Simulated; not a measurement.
# SiP (quartet): PBE, BLYP, r2SCAN, B97M-V, PBE0, B3LYP over vertical spin and charge gaps, def2-QZVPP

How well do these functionals follow the top wave-function level for SiP (quartet) over vertical spin and charge gaps?

The runs use an electronic-structure code, Gaussian basis; def2-QZVPP, all electrons in the functionals.

The runs, in order: PBE, BLYP, r2SCAN, B97M-V, PBE0, B3LYP, at charge 0, quartet; charge 0, doublet; charge 0, sextet; charge 1, triplet; charge 1, quintet.

## Step 1: What is computed

The geometry is a PBE0/def2-TZVP stationary point (not a proven minimum).

2 atoms, charge 0, spin multiplicity 4.

Atoms are counted from 1 here; the program's logs count them from 0.

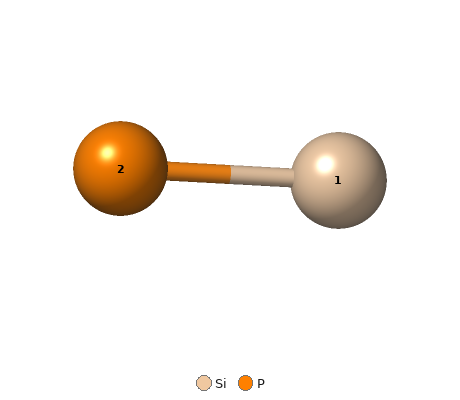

The structure; silicon light orange, phosphorus orange; atoms are numbered from 1 in the order of the file.

No dispersion term is added; B97M-V holds VV10 nonlocal correlation. B3LYP takes the VWN-RPA correlation.

The geometry shown and the zero of energy belong to the point charge 0, quartet. The yardstick, UCCSD(T), and other wave-function levels (R restricted, U unrestricted, valence and pair active spaces) come from earlier runs.

## Step 2: PBE, charge 0, quartet

in.yaml reads:

```yaml
crystal:
  periodic: [false, false, false]
  atoms:
    - {symbol: Si, position_ang: [0.000000, 0.000000, 0.000000]}
    - {symbol: P, position_ang: [0.000000, 0.000000, 2.343000]}
basis:
  gaussian: {orbitals: "def2-QZVPP.json"}
magnetization: {spin_polarized: true, initial_magnetization: 3}
hamiltonian: {xc: {name: PBE}}
output: {orbitals: {seedname: orbitals}}
```

Started as:

```console
> dft run in.yaml --threads 2 --pin off --events-out ev --progress --plain --max-ram 24576MiB --backend cuda --devices 0, --max-vram 18GiB
```

Standard output, cut to the lines that bear on the results:

```text
Functional definition: PBE
  name "PBE"
  cite "Perdew, Burke & Ernzerhof, Phys. Rev. Lett. 77, 3865 (1996) doi:10.1103/PhysRevLett.77.3865"
  parent pbe
[...]
695 factors; their error is unknown
[...]
mean field -17154.75909989 eV, -630.4257690074 hartree, gradient 3.8e-6 eV, S^2 3.761905; 11 other end points of the search recorded, 0 dependent functions left out
reference -17154.75913309 eV, -630.4257702276 hartree; 16, 13 occupied and 124, 127 virtual orbitals, 695 factors
Total energy: -17154.75913309 eV, -630.4257702276 hartree
```

Run time: 12 s. Hardware: 1 × H100 (card shared with other runs) with 2 threads of AMD EPYC 7R13, shared host; peak host memory 0.78 GiB.

From the report: ⟨S²⟩ of the determinant 3.762 (pure quartet: 3.75).

## Step 3: PBE, charge 0, doublet

in.yaml: that of step 2 with these lines changed.

```diff
@@ -7,3 +7,3 @@
   gaussian: {orbitals: "def2-QZVPP.json"}
-magnetization: {spin_polarized: true, initial_magnetization: 3}
+magnetization: {spin_polarized: true, initial_magnetization: 1}
 hamiltonian: {xc: {name: PBE}}
```

Launched as before.

Standard output, cut to the lines that bear on the results:

```text
Functional definition: PBE
  name "PBE"
  cite "Perdew, Burke & Ernzerhof, Phys. Rev. Lett. 77, 3865 (1996) doi:10.1103/PhysRevLett.77.3865"
  parent pbe
[...]
695 factors; their error is unknown
[...]
mean field -17156.18945943 eV, -630.4783337512 hartree, gradient 1.9e-5 eV, S^2 0.762834; 14 other end points of the search recorded, 0 dependent functions left out
reference -17156.18948921 eV, -630.4783348457 hartree; 15, 14 occupied and 125, 126 virtual orbitals, 695 factors
Total energy: -17156.18948921 eV, -630.4783348457 hartree
```

Wall time 12 s (1 × H100 (card shared with other runs) with 2 threads of AMD EPYC 7R13, shared host); peak host memory 0.79 GiB.

From the report: ⟨S²⟩ of the determinant 0.763 (pure doublet: 0.75).

From charge 0, quartet: -1.430 eV.

## Step 4: PBE, charge 0, sextet

in.yaml: that of step 3 with these lines changed.

```diff
@@ -7,3 +7,3 @@
   gaussian: {orbitals: "def2-QZVPP.json"}
-magnetization: {spin_polarized: true, initial_magnetization: 1}
+magnetization: {spin_polarized: true, initial_magnetization: 5}
 hamiltonian: {xc: {name: PBE}}
```

Same command.

Standard output, cut to the lines that bear on the results:

```text
Functional definition: PBE
  name "PBE"
  cite "Perdew, Burke & Ernzerhof, Phys. Rev. Lett. 77, 3865 (1996) doi:10.1103/PhysRevLett.77.3865"
  parent pbe
[...]
695 factors; their error is unknown
[...]
mean field -17153.16848454 eV, -630.3673149715 hartree, gradient 1.7e-5 eV, S^2 8.752704; 0 other end points of the search recorded, 0 dependent functions left out
reference -17153.16851914 eV, -630.3673162433 hartree; 17, 12 occupied and 123, 128 virtual orbitals, 695 factors
Total energy: -17153.16851914 eV, -630.3673162433 hartree
```

Run time: 10 s. Hardware: 1 × H100 (card shared with other runs) with 2 threads of AMD EPYC 7R13, shared host; peak host memory 0.76 GiB.

From the report: ⟨S²⟩ of the determinant 8.753 (pure sextet: 8.75).

From charge 0, quartet: +1.591 eV.

## Step 5: PBE, charge 1, triplet

in.yaml: that of step 4 with these lines changed.

```diff
@@ -7,3 +7,4 @@
   gaussian: {orbitals: "def2-QZVPP.json"}
-magnetization: {spin_polarized: true, initial_magnetization: 5}
+total_charge: 1
+magnetization: {spin_polarized: true, initial_magnetization: 2}
 hamiltonian: {xc: {name: PBE}}
```

The command is unchanged.

Standard output, cut to the lines that bear on the results:

```text
Functional definition: PBE
  name "PBE"
  cite "Perdew, Burke & Ernzerhof, Phys. Rev. Lett. 77, 3865 (1996) doi:10.1103/PhysRevLett.77.3865"
  parent pbe
[...]
695 factors; their error is unknown
[...]
mean field -17147.75386456 eV, -630.1683313576 hartree, gradient 1.2e-5 eV, S^2 2.006436; 5 other end points of the search recorded, 0 dependent functions left out
reference -17147.75390194 eV, -630.1683327314 hartree; 15, 13 occupied and 125, 127 virtual orbitals, 695 factors
Total energy: -17147.75390194 eV, -630.1683327314 hartree
```

It took 10 s on 1 × H100 (card shared with other runs) with 2 threads of AMD EPYC 7R13, shared host; peak host memory 0.78 GiB.

From the report: ⟨S²⟩ of the determinant 2.006 (pure triplet: 2.00).

From charge 0, quartet: +7.005 eV.

## Step 6: PBE, charge 1, quintet

in.yaml: that of step 5 with these lines changed.

```diff
@@ -8,3 +8,3 @@
 total_charge: 1
-magnetization: {spin_polarized: true, initial_magnetization: 2}
+magnetization: {spin_polarized: true, initial_magnetization: 4}
 hamiltonian: {xc: {name: PBE}}
```

Same command.

Standard output, cut to the lines that bear on the results:

```text
Functional definition: PBE
  name "PBE"
  cite "Perdew, Burke & Ernzerhof, Phys. Rev. Lett. 77, 3865 (1996) doi:10.1103/PhysRevLett.77.3865"
  parent pbe
[...]
695 factors; their error is unknown
[...]
mean field -17145.95153626 eV, -630.1020970142 hartree, gradient 3.6e-5 eV, S^2 6.003172; 1 other end points of the search recorded, 0 dependent functions left out
reference -17145.95157899 eV, -630.1020985844 hartree; 16, 12 occupied and 124, 128 virtual orbitals, 695 factors
Total energy: -17145.95157899 eV, -630.1020985844 hartree
```

Run time: 5 s. Hardware: 1 × H100 (card shared with other runs) with 2 threads of AMD EPYC 7R13, shared host; peak host memory 0.78 GiB.

From the report: ⟨S²⟩ of the determinant 6.003 (pure quintet: 6.00).

From charge 0, quartet: +8.808 eV.

## Step 7: BLYP, charge 0, quartet

in.yaml reads:

```yaml
crystal:
  periodic: [false, false, false]
  atoms:
    - {symbol: Si, position_ang: [0.000000, 0.000000, 0.000000]}
    - {symbol: P, position_ang: [0.000000, 0.000000, 2.343000]}
basis:
  gaussian: {orbitals: "def2-QZVPP.json"}
magnetization: {spin_polarized: true, initial_magnetization: 3}
hamiltonian: {xc: {name: BLYP}}
```

The command is unchanged.

Standard output, cut to the lines that bear on the results:

```text
Functional definition: BLYP
  name "BLYP"
  cite "Becke, Phys. Rev. A 38, 3098 (1988) doi:10.1103/PhysRevA.38.3098"
  cite "Lee, Yang & Parr, Phys. Rev. B 37, 785 (1988) doi:10.1103/PhysRevB.37.785"
[...]
695 factors; their error is unknown
[...]
mean field -17163.28223443 eV, -630.7389884249 hartree, gradient 4.7e-6 eV, S^2 3.758625; 11 other end points of the search recorded, 0 dependent functions left out
reference -17163.28247364 eV, -630.7389972157 hartree; 16, 13 occupied and 124, 127 virtual orbitals, 695 factors
Total energy: -17163.28247364 eV, -630.7389972157 hartree
```

Wall time 11 s (1 × H100 (card shared with other runs) with 2 threads of AMD EPYC 7R13, shared host); peak host memory 0.78 GiB.

From the report: ⟨S²⟩ of the determinant 3.759 (pure quartet: 3.75).

## Step 8: BLYP, charge 0, doublet

in.yaml: that of step 7 with these lines changed.

```diff
@@ -7,3 +7,3 @@
   gaussian: {orbitals: "def2-QZVPP.json"}
-magnetization: {spin_polarized: true, initial_magnetization: 3}
+magnetization: {spin_polarized: true, initial_magnetization: 1}
 hamiltonian: {xc: {name: BLYP}}
```

Same command.

Standard output, cut to the lines that bear on the results:

```text
Functional definition: BLYP
  name "BLYP"
  cite "Becke, Phys. Rev. A 38, 3098 (1988) doi:10.1103/PhysRevA.38.3098"
  cite "Lee, Yang & Parr, Phys. Rev. B 37, 785 (1988) doi:10.1103/PhysRevB.37.785"
[...]
695 factors; their error is unknown
[...]
mean field -17164.83469938 eV, -630.7960404594 hartree, gradient 6.5e-6 eV, S^2 0.758177; 14 other end points of the search recorded, 0 dependent functions left out
reference -17164.83493458 eV, -630.7960491029 hartree; 15, 14 occupied and 125, 126 virtual orbitals, 695 factors
Total energy: -17164.83493458 eV, -630.7960491029 hartree
```

Run time: 7.5 s. Hardware: 1 × H100 (card shared with other runs) with 2 threads of AMD EPYC 7R13, shared host; peak host memory 0.78 GiB.

From the report: ⟨S²⟩ of the determinant 0.758 (pure doublet: 0.75).

From charge 0, quartet: -1.552 eV.

## Step 9: BLYP, charge 0, sextet

in.yaml: that of step 8 with these lines changed.

```diff
@@ -7,3 +7,3 @@
   gaussian: {orbitals: "def2-QZVPP.json"}
-magnetization: {spin_polarized: true, initial_magnetization: 1}
+magnetization: {spin_polarized: true, initial_magnetization: 5}
 hamiltonian: {xc: {name: BLYP}}
```

The command is unchanged.

Standard output, cut to the lines that bear on the results:

```text
Functional definition: BLYP
  name "BLYP"
  cite "Becke, Phys. Rev. A 38, 3098 (1988) doi:10.1103/PhysRevA.38.3098"
  cite "Lee, Yang & Parr, Phys. Rev. B 37, 785 (1988) doi:10.1103/PhysRevB.37.785"
[...]
695 factors; their error is unknown
[...]
mean field -17161.45146069 eV, -630.6717087308 hartree, gradient 8.1e-5 eV, S^2 8.752183; 0 other end points of the search recorded, 0 dependent functions left out
reference -17161.45170377 eV, -630.6717176638 hartree; 17, 12 occupied and 123, 128 virtual orbitals, 695 factors
Total energy: -17161.45170377 eV, -630.6717176638 hartree
```

Wall time 8 s (1 × H100 (card shared with other runs) with 2 threads of AMD EPYC 7R13, shared host); peak host memory 0.77 GiB.

From the report: ⟨S²⟩ of the determinant 8.752 (pure sextet: 8.75).

From charge 0, quartet: +1.831 eV.

## Step 10: BLYP, charge 1, triplet

in.yaml: that of step 9 with these lines changed.

```diff
@@ -7,3 +7,4 @@
   gaussian: {orbitals: "def2-QZVPP.json"}
-magnetization: {spin_polarized: true, initial_magnetization: 5}
+total_charge: 1
+magnetization: {spin_polarized: true, initial_magnetization: 2}
 hamiltonian: {xc: {name: BLYP}}
```

Same command.

Standard output, cut to the lines that bear on the results:

```text
Functional definition: BLYP
  name "BLYP"
  cite "Becke, Phys. Rev. A 38, 3098 (1988) doi:10.1103/PhysRevA.38.3098"
  cite "Lee, Yang & Parr, Phys. Rev. B 37, 785 (1988) doi:10.1103/PhysRevB.37.785"
[...]
695 factors; their error is unknown
[...]
mean field -17156.53809935 eV, -630.4911460319 hartree, gradient 1.1e-5 eV, S^2 2.004532; 5 other end points of the search recorded, 0 dependent functions left out
reference -17156.53835609 eV, -630.4911554668 hartree; 15, 13 occupied and 125, 127 virtual orbitals, 695 factors
Total energy: -17156.53835609 eV, -630.4911554668 hartree
```

It took 10 s on 1 × H100 (card shared with other runs) with 2 threads of AMD EPYC 7R13, shared host; peak host memory 0.78 GiB.

From the report: ⟨S²⟩ of the determinant 2.005 (pure triplet: 2.00).

From charge 0, quartet: +6.744 eV.

## Step 11: BLYP, charge 1, quintet

in.yaml: that of step 10 with these lines changed.

```diff
@@ -8,3 +8,3 @@
 total_charge: 1
-magnetization: {spin_polarized: true, initial_magnetization: 2}
+magnetization: {spin_polarized: true, initial_magnetization: 4}
 hamiltonian: {xc: {name: BLYP}}
```

The command is unchanged.

Standard output, cut to the lines that bear on the results:

```text
Functional definition: BLYP
  name "BLYP"
  cite "Becke, Phys. Rev. A 38, 3098 (1988) doi:10.1103/PhysRevA.38.3098"
  cite "Lee, Yang & Parr, Phys. Rev. B 37, 785 (1988) doi:10.1103/PhysRevB.37.785"
[...]
695 factors; their error is unknown
[...]
mean field -17154.57303355 eV, -630.4189311958 hartree, gradient 1.4e-5 eV, S^2 6.002576; 1 other end points of the search recorded, 0 dependent functions left out
reference -17154.57329865 eV, -630.4189409381 hartree; 16, 12 occupied and 124, 128 virtual orbitals, 695 factors
Total energy: -17154.57329865 eV, -630.4189409381 hartree
```

It took 8.5 s on 1 × H100 (card shared with other runs) with 2 threads of AMD EPYC 7R13, shared host; peak host memory 0.78 GiB.

From the report: ⟨S²⟩ of the determinant 6.003 (pure quintet: 6.00).

From charge 0, quartet: +8.709 eV.

## Step 12: r2SCAN, charge 0, quartet

in.yaml reads:

```yaml
crystal:
  periodic: [false, false, false]
  atoms:
    - {symbol: Si, position_ang: [0.000000, 0.000000, 0.000000]}
    - {symbol: P, position_ang: [0.000000, 0.000000, 2.343000]}
basis:
  gaussian: {orbitals: "def2-QZVPP.json"}
magnetization: {spin_polarized: true, initial_magnetization: 3}
hamiltonian: {xc: {name: r2SCAN}}
```

Same command.

Standard output, cut to the lines that bear on the results:

```text
Functional definition: r2SCAN
  name "r2SCAN"
  cite "Furness, Kaplan, Ning, Perdew & Sun, J. Phys. Chem. Lett. 11, 8208 (2020) doi:10.1021/acs.jpclett.0c02405"
  cite "Furness, Kaplan, Ning, Perdew & Sun, J. Phys. Chem. Lett. 11, 9248 (2020) doi:10.1021/acs.jpclett.0c03077"
  parent r2scan
[...]
695 factors; their error is unknown
[...]
mean field -17161.42189078 eV, -630.6706220566 hartree, gradient 6.4e-6 eV, S^2 3.773907; 13 other end points of the search recorded, 0 dependent functions left out
reference -17161.42190496 eV, -630.6706225776 hartree; 16, 13 occupied and 124, 127 virtual orbitals, 695 factors
Total energy: -17161.42190496 eV, -630.6706225776 hartree
```

Wall time 16 s (1 × H100 (card shared with other runs) with 2 threads of AMD EPYC 7R13, shared host); peak host memory 0.8 GiB.

From the report: ⟨S²⟩ of the determinant 3.774 (pure quartet: 3.75).

## Step 13: r2SCAN, charge 0, doublet

in.yaml: that of step 12 with these lines changed.

```diff
@@ -7,3 +7,3 @@
   gaussian: {orbitals: "def2-QZVPP.json"}
-magnetization: {spin_polarized: true, initial_magnetization: 3}
+magnetization: {spin_polarized: true, initial_magnetization: 1}
 hamiltonian: {xc: {name: r2SCAN}}
```

The command is unchanged.

Standard output, cut to the lines that bear on the results:

```text
Functional definition: r2SCAN
  name "r2SCAN"
  cite "Furness, Kaplan, Ning, Perdew & Sun, J. Phys. Chem. Lett. 11, 8208 (2020) doi:10.1021/acs.jpclett.0c02405"
  cite "Furness, Kaplan, Ning, Perdew & Sun, J. Phys. Chem. Lett. 11, 9248 (2020) doi:10.1021/acs.jpclett.0c03077"
  parent r2scan
[...]
695 factors; their error is unknown
[...]
mean field -17162.71309006 eV, -630.7180727551 hartree, gradient 8.1e-6 eV, S^2 0.819078; 12 other end points of the search recorded, 0 dependent functions left out
reference -17162.71310379 eV, -630.7180732596 hartree; 15, 14 occupied and 125, 126 virtual orbitals, 695 factors
Total energy: -17162.71310379 eV, -630.7180732596 hartree
```

Run time: 7.5 s. Hardware: 1 × H100 (card shared with other runs) with 2 threads of AMD EPYC 7R13, shared host; peak host memory 0.81 GiB.

From the report: ⟨S²⟩ of the determinant 0.819 (pure doublet: 0.75).

From charge 0, quartet: -1.291 eV.

## Step 14: r2SCAN, charge 0, sextet

in.yaml: that of step 13 with these lines changed.

```diff
@@ -7,3 +7,3 @@
   gaussian: {orbitals: "def2-QZVPP.json"}
-magnetization: {spin_polarized: true, initial_magnetization: 1}
+magnetization: {spin_polarized: true, initial_magnetization: 5}
 hamiltonian: {xc: {name: r2SCAN}}
```

Launched as before.

Standard output, cut to the lines that bear on the results:

```text
Functional definition: r2SCAN
  name "r2SCAN"
  cite "Furness, Kaplan, Ning, Perdew & Sun, J. Phys. Chem. Lett. 11, 8208 (2020) doi:10.1021/acs.jpclett.0c02405"
  cite "Furness, Kaplan, Ning, Perdew & Sun, J. Phys. Chem. Lett. 11, 9248 (2020) doi:10.1021/acs.jpclett.0c03077"
  parent r2scan
[...]
695 factors; their error is unknown
[...]
mean field -17160.01400166 eV, -630.6188830856 hartree, gradient 6.7e-5 eV, S^2 8.755802; 0 other end points of the search recorded, 0 dependent functions left out
reference -17160.01401638 eV, -630.6188836269 hartree; 17, 12 occupied and 123, 128 virtual orbitals, 695 factors
Total energy: -17160.01401638 eV, -630.6188836269 hartree
```

Run time: 8.5 s. Hardware: 1 × H100 (card shared with other runs) with 2 threads of AMD EPYC 7R13, shared host; peak host memory 0.79 GiB.

From the report: ⟨S²⟩ of the determinant 8.756 (pure sextet: 8.75).

From charge 0, quartet: +1.408 eV.

## Step 15: r2SCAN, charge 1, triplet

in.yaml: that of step 14 with these lines changed.

```diff
@@ -7,3 +7,4 @@
   gaussian: {orbitals: "def2-QZVPP.json"}
-magnetization: {spin_polarized: true, initial_magnetization: 5}
+total_charge: 1
+magnetization: {spin_polarized: true, initial_magnetization: 2}
 hamiltonian: {xc: {name: r2SCAN}}
```

Same command.

Standard output, cut to the lines that bear on the results:

```text
Functional definition: r2SCAN
  name "r2SCAN"
  cite "Furness, Kaplan, Ning, Perdew & Sun, J. Phys. Chem. Lett. 11, 8208 (2020) doi:10.1021/acs.jpclett.0c02405"
  cite "Furness, Kaplan, Ning, Perdew & Sun, J. Phys. Chem. Lett. 11, 9248 (2020) doi:10.1021/acs.jpclett.0c03077"
  parent r2scan
[...]
695 factors; their error is unknown
[...]
mean field -17154.24308204 eV, -630.4068057012 hartree, gradient 1.8e-5 eV, S^2 2.011701; 6 other end points of the search recorded, 0 dependent functions left out
reference -17154.24309685 eV, -630.4068062456 hartree; 15, 13 occupied and 125, 127 virtual orbitals, 695 factors
Total energy: -17154.24309685 eV, -630.4068062456 hartree
```

Run time: 11 s. Hardware: 1 × H100 (card shared with other runs) with 2 threads of AMD EPYC 7R13, shared host; peak host memory 0.8 GiB.

From the report: ⟨S²⟩ of the determinant 2.012 (pure triplet: 2.00).

From charge 0, quartet: +7.179 eV.

## Step 16: r2SCAN, charge 1, quintet

in.yaml: that of step 15 with these lines changed.

```diff
@@ -8,3 +8,3 @@
 total_charge: 1
-magnetization: {spin_polarized: true, initial_magnetization: 2}
+magnetization: {spin_polarized: true, initial_magnetization: 4}
 hamiltonian: {xc: {name: r2SCAN}}
```

The command is unchanged.

Standard output, cut to the lines that bear on the results:

```text
Functional definition: r2SCAN
  name "r2SCAN"
  cite "Furness, Kaplan, Ning, Perdew & Sun, J. Phys. Chem. Lett. 11, 8208 (2020) doi:10.1021/acs.jpclett.0c02405"
  cite "Furness, Kaplan, Ning, Perdew & Sun, J. Phys. Chem. Lett. 11, 9248 (2020) doi:10.1021/acs.jpclett.0c03077"
  parent r2scan
[...]
695 factors; their error is unknown
[...]
mean field -17152.61651040 eV, -630.3470302962 hartree, gradient 8.9e-5 eV, S^2 6.007551; 1 other end points of the search recorded, 0 dependent functions left out
reference -17152.61652689 eV, -630.3470309023 hartree; 16, 12 occupied and 124, 128 virtual orbitals, 695 factors
Total energy: -17152.61652689 eV, -630.3470309023 hartree
```

Wall time 8 s (1 × H100 (card shared with other runs) with 2 threads of AMD EPYC 7R13, shared host); peak host memory 0.79 GiB.

From the report: ⟨S²⟩ of the determinant 6.008 (pure quintet: 6.00).

From charge 0, quartet: +8.805 eV.

## Step 17: B97M-V, charge 0, quartet

in.yaml reads:

```yaml
crystal:
  periodic: [false, false, false]
  atoms:
    - {symbol: Si, position_ang: [0.000000, 0.000000, 0.000000]}
    - {symbol: P, position_ang: [0.000000, 0.000000, 2.343000]}
basis:
  gaussian: {orbitals: "def2-QZVPP.json"}
magnetization: {spin_polarized: true, initial_magnetization: 3}
hamiltonian: {xc: {name: B97M-V}}
```

Launched as before.

Standard output, cut to the lines that bear on the results:

```text
Functional definition: B97M-V
  name "B97M-V"
  cite "Mardirossian & Head-Gordon, J. Chem. Phys. 142, 074111 (2015) doi:10.1063/1.4907719"
  cite "Becke, J. Chem. Phys. 107, 8554 (1997) doi:10.1063/1.475007"
  cite "Vydrov & Van Voorhis, J. Chem. Phys. 133, 244103 (2010) doi:10.1063/1.3521275"
  # Of w^i u^j: cxij and so on, Table III.
[...]
  gx(w, u) = cx00 + cx01*u + cx02*u^2 + (cx10 + cx11*u)*w
[...]
  gos(w, u) = cos00 + cos01*u + cos03*u^3 + cos10*w + cos32*w^3*u^2
[...]
      + integral(e_c_pw_mod_opposite_spin*gos(b97_w_opposite, b97_u_opposite)) + vv10(b, c)
695 factors; their error is unknown
[...]
mean field -17158.37544307 eV, -630.5586671683 hartree, gradient 7.4e-6 eV, S^2 3.764285; 11 other end points of the search recorded, 0 dependent functions left out
reference -17158.37549059 eV, -630.5586689145 hartree; 16, 13 occupied and 124, 127 virtual orbitals, 695 factors
Total energy: -17158.37549059 eV, -630.5586689145 hartree
```

It took 10 s on 1 × H100 (card shared with other runs) with 2 threads of AMD EPYC 7R13, shared host; peak host memory 0.83 GiB.

From the report: ⟨S²⟩ of the determinant 3.764 (pure quartet: 3.75).

[end of part 1 of 2]
